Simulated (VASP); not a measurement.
## Sn: energy above the fitted minimum against volume, fitted and tested on a withheld row

The database entry behind the starting cell differs from later determinations by our own check (about 0.15 % long, nanocrystals), so it need not match the best structure at ambient conditions.

System: Sn, 2 Sn in the cell, space group I4_1/amd. From the study “A VASP study of Sn (r2SCAN): structure first, properties next”.

Method: Birch-Murnaghan fit, r2SCAN; plane waves and PAW (VASP 6.6.1). Spin-orbit coupling is left out, and with elements this heavy it would split and shift bands near the Fermi level. The k-sampling is coarse for a metal, so the Fermi level, pressures and the shape of the cell carry errors. Modes at Γ alone can't show that the crystal is stable at other wave vectors. All values are for a static lattice at zero temperature.

Computed values, one withheld:

| volume (Å³/atom) | energy above the fitted minimum (eV/atom) |
| --- | --- |
| 25.986 | 0.02044 |
| 26.539 | 0.00910 |
| 27.092 | 0.00241 |
| 27.645 | ? |
| 28.198 | 0.00143 |
| 28.751 | 0.00623 |
| 29.304 | 0.01409 |

Fit the rows given and predict the energy above the fitted minimum at volume = 27.645 Å³/atom.

**Law.** Energy against volume follows the Birch–Murnaghan form, which is a polynomial in the Eulerian strain: third order, a cubic in t = (V/27.645)^(−2/3) − 1. In symbols, E = c0 + c1 t + c2 t² + c3 t³, with energy above the fitted minimum in eV/atom.

**Fit.** Least squares on 6 rows gives c0 = 2.7806e-5, c1 = 0.0327049, c2 = 10.6334 and c3 = 2.36076.

| volume (Å³/atom) | t | computed | fit | computed − fit |
| --- | --- | --- | --- | --- |
| 25.986 | 0.042121 | 0.02044 | 0.020447 | -0.000007 |
| 26.539 | 0.027594 | 0.00910 | 0.009076 | 0.000024 |
| 27.092 | 0.013562 | 0.00241 | 0.002433 | -0.000023 |
| 28.198 | -0.013117 | 0.00143 | 0.001423 | 0.000007 |
| 28.751 | -0.025813 | 0.00623 | 0.006228 | 0.000002 |
| 29.304 | -0.038108 | 0.01409 | 0.014093 | -0.000003 |

The slope vanishes at t = -0.001539, so the minimum lies at V = 27.645 × (1 + t)^(−3/2) = 27.71 Å³/atom. There B = V d²E/dV² = (4/9)(1 + t)² (d²E/dt²) / V = 54.4 GPa.

**Prediction.** At volume = 27.645 Å³/atom, t = 0, so the law predicts 0.000028 eV/atom. The computed value is 0.00002 eV/atom, 0.000008 below the prediction. The row lies between fitted rows, so this is an interpolation. The miss is smaller than the rms residual of the fit, 0.000014.

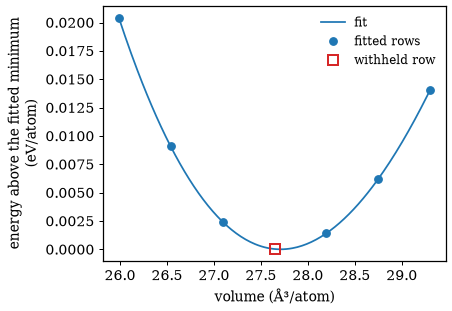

The rows, the fitted law and the withheld row.

Wall times in the study that this comes from, which may hold more runs than are used here (VASP, r2SCAN, Sn, 2 atoms, cutoff 400 eV), all on 2 MPI ranks of Intel Xeon 6975P-C (Granite Rapids), shared host:

| run | k-mesh | runs | wall time |
| --- | --- | --- | --- |
| cell relaxation | 8×8×8 | 2 | 85 s to 4.8 min each |
| SCF | 8×8×8 | 8 | 37 to 66 s each |
| SCF and bands | 8×8×8 | 1 | 2.5 min |
| SCF and DOS | 12×12×12 | 1 | 2.7 min |
| finite displacements | 13×13×13 | 1 | 22 min |

[Hosts, paths, dates, database ids (printed as entryN), source tags and the programs' standing remarks are cut or masked in the printed files.]

[A measured line is paired with the nearest computed mode of its activity, which favours agreement.]

[In band tables of VASP the shares of atoms and orbitals are scaled to a sum of 1 inside the atoms' spheres.]
